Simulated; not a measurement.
# Neighbours in LaB₆, shell by shell

LaB₆ (space group Pm3̄m, No. 221), a = 4.120 Å. The picture shows the structure after relaxing cell and atoms with PBE with D4 dispersion.

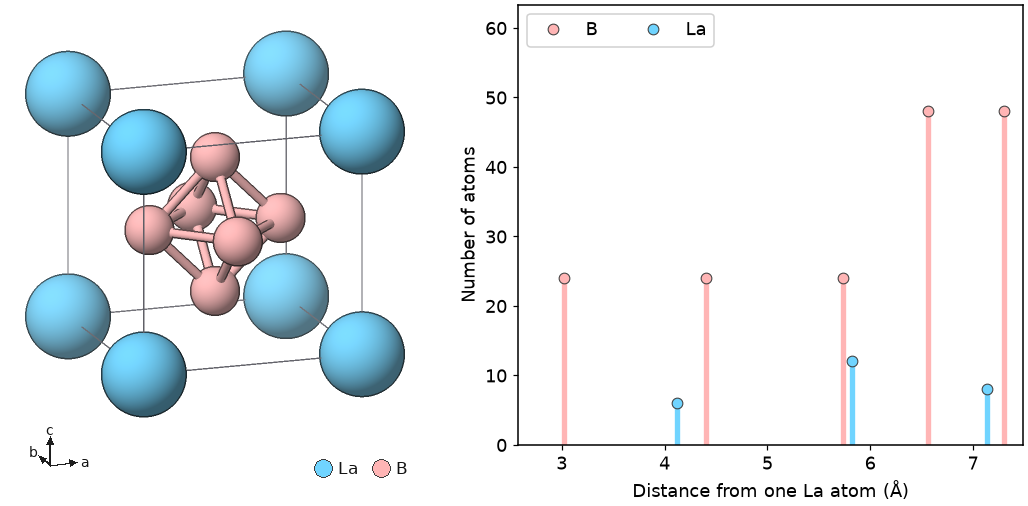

Counting outward from one La, the atoms come in shells: 24 B at 3.03 Å, 6 La at 4.12 Å, 24 B at 4.40 Å and 24 B at 5.74 Å. These are the distances at which a pair distribution function of the crystal peaks. The nearest other La atoms lie 4.12 Å away, 1.36 times as far as the first shell.

| distance (Å) | element | atoms |
| --- | --- | --- |
| 3.027 | B | 24 |
| 4.120 | La | 6 |
| 4.401 | B | 24 |
| 5.737 | B | 24 |
| 5.827 | La | 12 |
| 6.566 | B | 48 |
| 7.136 | La | 8 |
| 7.302 | B | 48 |

Measured cost: 5.7 s on 4 threads of Intel Xeon Platinum 8375C at 2.90GHz (Ice Lake), shared host (cell relaxation, PBE-D4, LaB6, 7 atoms, k-mesh 8×8×8, cutoff 420 eV).
